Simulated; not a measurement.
# BP (F-43m): zone-centre modes under pressure

Wanted: Grüneisen parameters and pressure coefficients of the modes of BP (F-43m).

Calculated with an electronic-structure code; DFT LDA, scalar-relativistic, plane waves, PAW; PAW set soft_1.

## Step 1: Starting point

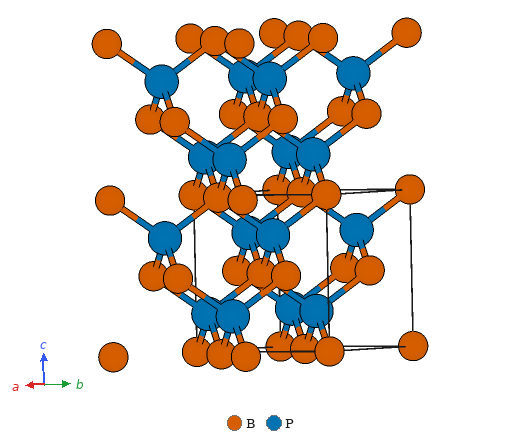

Start, viewed slightly off an axis; boron orange, phosphorus blue. 2×1×2 cells are drawn. This picture shows the conventional cell, with its axes. Bonds to atoms that aren't drawn are left out. Some periodic images of atoms are drawn too.

As a file:

```cif
data_structure
_symmetry_space_group_name_H-M 'F-43m'
_symmetry_Int_Tables_number 216
_cell_length_a 4.5380
_cell_length_b 4.5380
_cell_length_c 4.5380
_cell_angle_alpha 90.000
_cell_angle_beta 90.000
_cell_angle_gamma 90.000
_cell_volume 93.45
loop_
_atom_site_label
_atom_site_type_symbol
_atom_site_symmetry_multiplicity
_atom_site_Wyckoff_symbol
_atom_site_fract_x
_atom_site_fract_y
_atom_site_fract_z
_atom_site_occupancy
B1 B 4 a 0.00000 0.00000 0.00000 1
P1 P 4 c 0.25000 0.25000 0.25000 1
```

## Step 2: Bringing the structure to rest

The cell and atoms are relaxed, since residual forces and stress would shift the frequencies.

input.yaml

```yaml
crystal:
  lattice:
    - [0.0, 2.269, 2.269]
    - [2.269, 0.0, 2.269]
    - [2.269, 2.269, 0.0]
  atoms:
    - { symbol: B, position: [0.0, 0.0, 0.0] }
    - { symbol: P, position: [0.75, 0.75, 0.75] }
kpoints:
  mp_grid: { grid: [10, 10, 10] }
hamiltonian:
  xc: lda
  pseudopotentials: { kind: paw, paw: { folder: soft_1 }, xc_functional: pbe }
scf:
  occupations: { method: gaussian, width: 0.02 }
output:
  forces: true
  stress: true
  eigenvalues: true
relax:
  adjacent_minimum: "off"
  f_tol: 0.005
  max_steps: 80
  cell: { stress_tol: 0.05 }
```

The run is started by

```bash
$ dft run input.yaml --threads 4 --pin off --max-ram 10240MiB --backend cpu --events-out ev --progress --plain --runs-dir out
```

Numbers of over 12 decimals in the logs are rounded to 6 here.

Output:

```text
Engine: dft, aarch64-unknown-linux-gnu
Pseudopotentials: kind: paw
Pseudopotential: B, paw, valence charge 3, recommended cutoff 420 eV (normal), soft_1/B.paw
Pseudopotential: P, paw, valence charge 5, recommended cutoff 420 eV (normal), soft_1/P.paw
Functional definition: SPW92
  exchange = slater_x
  correlation = pw_c
Crystal: 2 atoms, lattice volume = 23.363 Å³
Basis set: ecut = 420 eV, 459 PW (Γ)
Bands: 8, of which v1, the nominal top of the filled ones, is band 4 counted from 1 (3 counted from 0)
Symmetry: 24 space group operations
Space group: F-43m (ITA 216), of the structure as read, at distance tolerance 2.9e-5 Å
k-points: 47 of 1000 (time reversal used)
Non-local potential: B, projectors of the file, l = 0: 2, l = 1: 2, l = 2: 1
Non-local potential: P, projectors of the file, l = 0: 2, l = 1: 2, l = 2: 1
PAW form: soft (Blöchl's): semilocal exchange-correlation on the pseudo side does not see the compensation charge
PAW frozen core: B, regenerated for the run's functional, and the local potential with it (the file was generated under x = pbe(κ = 0.804, μ = 0.219515), c = pbe(β = 0.066725))
PAW frozen core: P, regenerated for the run's functional, and the local potential with it (the file was generated under x = pbe(κ = 0.804, μ = 0.219515), c = pbe(β = 0.066725))
PAW one-centre angular grid: B, 110 points (default); XC on 64 Gauss nodes
PAW one-centre angular grid: P, 110 points (default); XC on 64 Gauss nodes
Initial density: superposition of atomic densities (chi_scale 0.1, normalization cell, long waves kept (reshape's long-wave potential 0.00 eV rms))
Initial wavefunctions: pseudopotential atomic-orbital guess
Functional: x = slater, c = lda
SCF iter   1: F=—  HF=-877.401919 eV  |F-HF|=—  |Δ(HF+E_count)|=         —  Δρ=9.12e-2  dr2=2.19e0  ethr=3.10e-3  ⟨swp⟩=6.3  Hψ=3578  notcnv=0
preconditioner: auto → none  [insulator: Δε(μ)=1.983 eV  Ē_g=12.873 eV  σ=0.020 eV  W_gap=1.00  n_scr=0 (ndim 8)  ℏωp=21.7 eV  f_vac=0.000  D(μ)=0.00/eV (n_scr^D=0)  ε∞_Penn≈3.8]
SCF iter   2: F=—  HF=-876.680554 eV  |F-HF|=—  |Δ(HF+E_count)|=   7.21e-1  Δρ=2.93e-2  dr2=1.56e-1  ethr=3.10e-3  ⟨swp⟩=2.9  Hψ=1155  notcnv=0
SCF iter   3: F=—  HF=-876.630547 eV  |F-HF|=—  |Δ(HF+E_count)|=   5.00e-2  Δρ=1.12e-2  dr2=1.87e-2  ethr=1.95e-3  ⟨swp⟩=3.0  Hψ=752  notcnv=0
SCF iter   4: F=—  HF=-876.625106 eV  |F-HF|=—  |Δ(HF+E_count)|=   5.44e-3  Δρ=1.56e-3  dr2=2.72e-4  ethr=2.34e-4  ⟨swp⟩=3.0  Hψ=753  notcnv=0
SCF iter   5: F=—  HF=-876.625050 eV  |F-HF|=—  |Δ(HF+E_count)|=   5.59e-5  Δρ=6.20e-5  dr2=3.26e-7  ethr=3.40e-6  ⟨swp⟩=2.9  Hψ=608  notcnv=0
SCF iter   6: F=—  HF=-876.625050 eV  |F-HF|=—  |Δ(HF+E_count)|=   3.45e-7  Δρ=1.24e-5  dr2=1.66e-8  ethr=1.25e-9  ⟨swp⟩=7.0  Hψ=2233  notcnv=0
SCF iter   7: F=-876.625050 eV  HF=-876.625050 eV  |F-HF|=5.93e-11  |Δ(HF+E_count)|=   3.02e-9  Δρ=6.40e-7  dr2=1.02e-10  ethr=2.07e-10  ⟨swp⟩=2.2  Hψ=1242  notcnv=0
SCF 1 converged in 7 iterations: F = -876.625050 eV  dr2 = 1.02e-10
  greatest PAW one-centre occupation: 0.761 electrons in one spin orbital (limit 2), on the P atom at site 1 (counted from 0), in its partial waves of l = 0
relax step   1: F+E_penalty+E_count = -876.62505011 eV  Δ(F+E_penalty+E_count) = +0.000e0 eV  max|allowed force component| = 3.238e-16 eV/Å  Δτ_max = 0.0000 Å  P = -5.214 GPa  Ω = 23.363 Å³  (7 SCF iters, dr2 threshold 1.00e-7 eV, accepted)
Crystal: 2 atoms, lattice volume = 22.958 Å³
Initial density: handed on by an earlier stage of this run
Initial wavefunctions: those handed on with the density
iter 1 solved again at ethr=4.10e-5 eV; its pass at ethr=3.10e-3 eV (dr2=3.28e-3 eV) is discarded
SCF iter   1: F=—  HF=-876.636141 eV  |F-HF|=—  |Δ(HF+E_count)|=         —  Δρ=3.26e-3  dr2=3.27e-3  ethr=4.10e-5  ⟨swp⟩=2.0  Hψ=3748  notcnv=0
preconditioner: auto → none  [insulator: Δε(μ)=1.194 eV  Ē_g=12.836 eV  σ=0.020 eV  W_gap=1.00  n_scr=0 (ndim 8)  ℏωp=21.9 eV  f_vac=0.000  D(μ)=0.00/eV (n_scr^D=0)  ε∞_Penn≈3.9]
SCF iter   2: F=—  HF=-876.635013 eV  |F-HF|=—  |Δ(HF+E_count)|=   1.13e-3  Δρ=7.51e-4  dr2=1.54e-4  ethr=4.09e-5  ⟨swp⟩=3.1  Hψ=745  notcnv=0
SCF iter   3: F=—  HF=-876.634955 eV  |F-HF|=—  |Δ(HF+E_count)|=   5.73e-5  Δρ=2.35e-4  dr2=1.44e-5  ethr=1.93e-6  ⟨swp⟩=2.1  Hψ=567  notcnv=0
SCF iter   4: F=—  HF=-876.634950 eV  |F-HF|=—  |Δ(HF+E_count)|=   5.34e-6  Δρ=4.11e-5  dr2=2.07e-7  ethr=1.80e-7  ⟨swp⟩=2.0  Hψ=564  notcnv=0
SCF iter   5: F=-876.634950 eV  HF=-876.634950 eV  |F-HF|=1.84e-11  |Δ(HF+E_count)|=   4.06e-8  Δρ=1.41e-6  dr2=1.84e-10  ethr=2.50e-9  ⟨swp⟩=5.6  Hψ=1954  notcnv=0
SCF 2 converged in 5 iterations: F = -876.634950 eV  dr2 = 1.84e-10
  greatest PAW one-centre occupation: 0.762 electrons in one spin orbital (limit 2), on the P atom at site 1 (counted from 0), in its partial waves of l = 0
relax step   2: F+E_penalty+E_count = -876.63494984 eV  Δ(F+E_penalty+E_count) = -9.900e-3 eV  max|allowed force component| = 1.249e-16 eV/Å  Δτ_max = 0.0000 Å  P = -2.378 GPa  Ω = 22.958 Å³  energy of the carried Pulay correction = +2.401e-4 eV  (5 SCF iters, dr2 threshold 2.00e-7 eV, accepted)
Crystal: 2 atoms, lattice volume = 22.628 Å³
iter 1 solved again at ethr=2.84e-5 eV; its pass at ethr=3.10e-3 eV (dr2=2.27e-3 eV) is discarded
SCF iter   1: F=—  HF=-876.638341 eV  |F-HF|=—  |Δ(HF+E_count)|=         —  Δρ=2.75e-3  dr2=2.27e-3  ethr=2.84e-5  ⟨swp⟩=2.0  Hψ=3729  notcnv=0
preconditioner: auto → none  [insulator: Δε(μ)=1.173 eV  Ē_g=12.945 eV  σ=0.020 eV  W_gap=1.00  n_scr=0 (ndim 8)  ℏωp=22.1 eV  f_vac=0.000  D(μ)=0.00/eV (n_scr^D=0)  ε∞_Penn≈3.9]
SCF iter   2: F=—  HF=-876.637552 eV  |F-HF|=—  |Δ(HF+E_count)|=   7.90e-4  Δρ=6.22e-4  dr2=1.04e-4  ethr=2.84e-5  ⟨swp⟩=2.9  Hψ=734  notcnv=0
SCF iter   3: F=—  HF=-876.637514 eV  |F-HF|=—  |Δ(HF+E_count)|=   3.77e-5  Δρ=1.94e-4  dr2=9.56e-6  ethr=1.29e-6  ⟨swp⟩=2.0  Hψ=566  notcnv=0
SCF iter   4: F=-876.637510 eV  HF=-876.637510 eV  |F-HF|=3.47e-8  |Δ(HF+E_count)|=   3.54e-6  Δρ=3.44e-5  dr2=1.41e-7  ethr=2.50e-9  ⟨swp⟩=5.1  Hψ=2311  notcnv=0
SCF 3 converged in 4 iterations: F = -876.637510 eV  dr2 = 1.41e-7
  greatest PAW one-centre occupation: 0.763 electrons in one spin orbital (limit 2), on the P atom at site 1 (counted from 0), in its partial waves of l = 0
relax step   3: F+E_penalty+E_count = -876.63751043 eV  Δ(F+E_penalty+E_count) = -2.561e-3 eV  max|allowed force component| = 8.789e-17 eV/Å  Δτ_max = 0.0000 Å  P = +0.109 GPa  Ω = 22.628 Å³  energy of the carried Pulay correction = +4.381e-4 eV  (4 SCF iters, dr2 threshold 2.00e-7 eV, accepted)
[...]
relax step   4: F+E_penalty+E_count = -876.63750676 eV  Δ(F+E_penalty+E_count) = +3.673e-6 eV  max|allowed force component| = 6.939e-17 eV/Å  Δτ_max = 0.0000 Å  P = +0.001 GPa  Ω = 22.642 Å³  energy of the carried Pulay correction = +4.298e-4 eV  (3 SCF iters, dr2 threshold 2.95e-8 eV, accepted)
Initial wavefunctions: pseudopotential atomic-orbital guess (no wavefunctions were taken with the density)
iter 1 solved again at ethr=1.74e-6 eV; its pass at ethr=3.10e-3 eV (dr2=1.39e-4 eV) is discarded
SCF iter   1: F=—  HF=-876.637129 eV  |F-HF|=—  |Δ(HF+E_count)|=         —  Δρ=5.27e-5  dr2=8.27e-8  ethr=1.74e-6  ⟨swp⟩=2.4  Hψ=4622  notcnv=0
eigensolver tolerance schedule: the retry pair's looser diagonalisation over-reported the residual by 1684.27 of it (diagonalisation noise at 17.86 of the residual, at the tolerance the schedule requests for it); recorded, not acted on — ethr = c·dr2/N_el stays at c = 1.0e-1
preconditioner: auto → none  [insulator: Δε(μ)=1.150 eV  Ē_g=12.936 eV  σ=0.020 eV  W_gap=1.00  n_scr=0 (ndim 8)  ℏωp=22.1 eV  f_vac=0.000  D(μ)=0.00/eV (n_scr^D=0)  ε∞_Penn≈3.9]
SCF iter   2: F=—  HF=-876.637130 eV  |F-HF|=—  |Δ(HF+E_count)|=   7.90e-7  Δρ=2.62e-5  dr2=1.69e-8  ethr=1.03e-9  ⟨swp⟩=2.8  Hψ=621  notcnv=0
SCF iter   3: F=—  HF=-876.637130 eV  |F-HF|=—  |Δ(HF+E_count)|=   3.41e-8  Δρ=2.38e-6  dr2=2.66e-10  ethr=2.11e-10  ⟨swp⟩=1.9  Hψ=503  notcnv=0
SCF iter   4: F=—  HF=-876.637130 eV  |F-HF|=—  |Δ(HF+E_count)|=  2.61e-10  Δρ=4.61e-7  dr2=3.12e-11  ethr=1.00e-12  ⟨swp⟩=7.5  Hψ=2106  notcnv=0
SCF iter   5: F=-876.637130 eV  HF=-876.637130 eV  |F-HF|=2.27e-13  |Δ(HF+E_count)|=  5.57e-12  Δρ=1.06e-7  dr2=1.14e-12  ethr=1.00e-12  ⟨swp⟩=5.8  Hψ=1371  notcnv=0
SCF 5 converged in 5 iterations: F = -876.637130 eV  dr2 = 1.14e-12
relax step   5: F+E_penalty+E_count = -876.63713030 eV  Δ(F+E_penalty+E_count) = +3.765e-4 eV  max|allowed force component| = 9.714e-17 eV/Å  Δτ_max = 0.0000 Å  P = -0.026 GPa  Ω = 22.642 Å³  stress off target by 2.55e-2 GPa  SCF on the basis re-selected at this cell (its energy is not comparable with the rows above)  (5 SCF iters)
basis re-selected at this cell: Δ(F+E_penalty+E_count) = +3.765e-4 eV, ΔP = -0.027 GPa vs the last step (what re-selecting the basis moved, of the pressure what is left beyond the Pulay correction that the steps carried, after the strain that the cell walked since its last selection, with what the two solves' SCF thresholds leave and, on support functions, any second-order correction that the steps lacked; it is no m [...]
SCF converged after 5 iterations
Free energy (F): -876.637130 eV
Harris-Foulkes:  -876.637130 eV  (|F-HF|=2.27e-13)
Internal energy: -876.637130 eV  (E = F + TS)
E sigma→0 (E₀):  -876.637130 eV
Fermi energy:    10.038576 eV
--- Per-component energies (eV) ---
  E_band       = 23.045356
  E_kinetic    = 122.410788
  E_local      = -61.177035  (includes V_loc(G=0)·N_el)
  E_nonlocal   = 41.765026
  E_hartree    = 16.689529
  E_xc         = -106.570328
  E_vxc        = -102.018175  (∫ρ·V_xc dr)
  E_paw        = -601.427641  (= ΣΔE_a)
  E_vpaw       = -11.314315  (= ΣTr[D̂ρ^β])
  E_aug_tail   = 0.000009  (compensation charges beyond the density's cutoff)
  E_ewald      = -288.490665
  E_core_change = 0.163186  (= ΣΔE_core)
  E_smearing   = -0.000000  (= −TS)
  E_closure    = 0.000000  (closes the sum)
  Σ components = -876.637130   (vs F -876.637130, Δ=0.00e0)
--- Forces (eV/Å), atoms counted from 1 ---
  atom   1  B     -0.00000000    -0.00000000     0.00000000
  atom   2  P      0.00000000     0.00000000     0.00000000
  max |Σ_I F_I| component: 1.62e-16 eV/Å
--- Stress (GPa, compression-positive) ---
       -0.025509      -0.000000      -0.000000
       -0.000000      -0.025509       0.000000
       -0.000000       0.000000      -0.025509
  P = ⅓ Tr σ = -0.0255 GPa (-0.255 kbar)
--- Band table (eV; the first three rows and the last of 47) ---
  k-point 0: bands = ["-6.2095", "9.4637", "9.4637", "9.4637", "12.8891", "12.8891", "12.8891", "17.2871"]
  k-point 1: bands = ["-6.0250", "8.1507", "9.1628", "9.1628", "13.3048", "13.3048", "13.3419", "17.7647"]
  k-point 2: bands = ["-5.4780", "5.7737", "8.5939", "8.5939", "13.5914", "14.0282", "14.0282", "18.7873"]
  k-point 46: bands = ["-0.9458", "1.3224", "3.7537", "3.9121", "14.0019", "14.8545", "17.8330", "18.2268"]
--- Relaxed structure (4 steps of the walk, 4 accepted, 1 SCFs on fresh bases) ---
  F+E_penalty+E_count = -876.63713030 eV   max|allowed force component| = 9.714e-17 eV/Å   (the final SCF, on the basis selected at the relaxed cell)
  cell:  # Å, volume = 22.6422 Å³
    - [0, 2.245411, 2.245411]
    - [2.245411, 0, 2.245411]
    - [2.245411, 2.245411, 0]
  atoms:
    - { symbol: B, position: [0, 0, 0] }
    - { symbol: P, position: [0.75, 0.75, 0.75] }
```

Run time: 2.5 s. Hardware: 4 threads of Arm Neoverse V1, shared host; peak memory 0.28 GiB; 8.4 s of CPU time.

Relaxation path:

```tsv
step	energy less that of the first step (eV)	largest force component (eV/Å)	pressure (GPa)	volume (Å³)
1	0.0000	0.0000	-5.21	23.36
2	-0.0099	0.0000	-2.38	22.96
3	-0.0125	0.0000	0.11	22.63
4	-0.0125	0.0000	0.00	22.64
5*	-0.0121	0.0000	-0.03	22.64
```

Relaxation steps marked * repeat the geometry before them on a plane-wave basis chosen anew for their cell, so energy and pressure can jump there.

The run keeps the 24 symmetry operations that it works with, so distortions that break them were not tested.

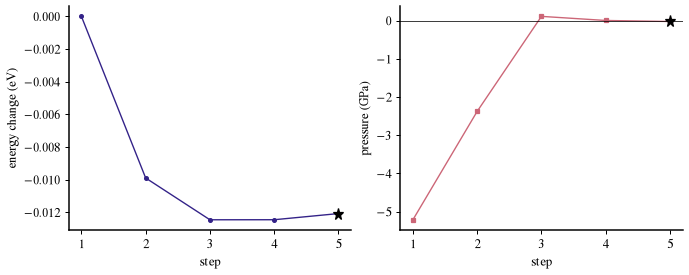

Energy and pressure along the relaxation. Stars mark steps on a basis chosen anew.

```tsv
conventional cell, symmetrised	before	after	change
a (Å)	4.538	4.491	-1.0 %
b (Å)	4.538	4.491	-1.0 %
c (Å)	4.538	4.491	-1.0 %
volume (Å³/atom)	11.68	11.32	-3.1 %
```

Final coordinates:

```
B P
1.0
     0.00000    2.24541    2.24541
     2.24541    0.00000    2.24541
     2.24541    2.24541    0.00000
B P
1 1
Cartesian
  0.0000 0.0000 0.0000
  3.3681 3.3681 3.3681
```

This step gave:

```yaml
pressure: -0.02551 GPa
gap_on_the_k_mesh: 1.150 eV
volume_per_atom: 11.32 Å³
```

In this step the volume went from 11.68 to 11.32 Å³/atom.

## Step 3: Tight relaxation

Phonons need small forces and stress, so the relaxation is finished with tight tolerances on 12×12×12 k points.

input.yaml, the sections that differ from step 2:

```yaml
crystal:
  lattice:
    - [0.0, 2.2454114928, 2.2454114928]
    - [2.2454114928, 0.0, 2.2454114928]
    - [2.2454114928, 2.2454114928, 0.0]
  atoms:
    - { symbol: B, position: [0.0, 0.0, 0.0] }
    - { symbol: P, position: [0.75, 0.75, 0.75] }
kpoints:
  mp_grid: { grid: [12, 12, 12] }
scf:
  occupations: { method: fixed }
relax:
  adjacent_minimum: "off"
  f_tol: 0.001
  max_steps: 60
  cell: { stress_tol: 0.01 }
# hamiltonian, output: as in step 2
```

Output:

```text
[...]
Crystal: 2 atoms, lattice volume = 22.642 Å³
Basis set: ecut = 420 eV, 459 PW (Γ)
Bands: 8, of which v1, the nominal top of the filled ones, is band 4 counted from 1 (3 counted from 0)
Symmetry: 24 space group operations
[...]
k-points: 72 of 1728 (time reversal used)
[...]
P = ⅓ Tr σ = 0.0001 GPa (0.001 kbar)
--- Band table (eV; the first three rows and the last of 72) ---
[...]
--- Relaxed structure (3 steps of the walk, 3 accepted, 1 SCFs on fresh bases) ---
[...]
cell:  # Å, volume = 22.6385 Å³
    - [0, 2.245291, 2.245291]
    - [2.245291, 0, 2.245291]
    - [2.245291, 2.245291, 0]
  atoms:
    - { symbol: B, position: [0, 0, 0] }
    - { symbol: P, position: [0.750000, 0.750000, 0.750000] }
[key lines of the parts left out:]
SCF converged after 5 iterations
Free energy (F): -876.637424 eV
Fermi energy:    9.465797 eV
```

The job ended after 2.3 s (4 threads; peak memory 0.28 GiB; 8 s of CPU time).

Little changed from the start: no atom moved by 0.005 Å and no cell edge by 0.1 %.

This step gave:

```yaml
pressure: 6.82e-5 GPa
gap_on_the_k_mesh: 1.144 eV
```

The forces vanish by symmetry and the pressure is 0.000 GPa, within the tolerances set. The cell now holds 11.32 Å³/atom.

(Part 1 of 3 ends here.)

[Logs are printed without paths, hosts, clocks, repeated set-up lines and the standing remarks that a program may print on its own settings, such as how far it seeks lower states.]

[Hosts, paths, dates, database ids (printed as entryN), source tags and the programs' standing remarks are cut or masked in the printed files.]
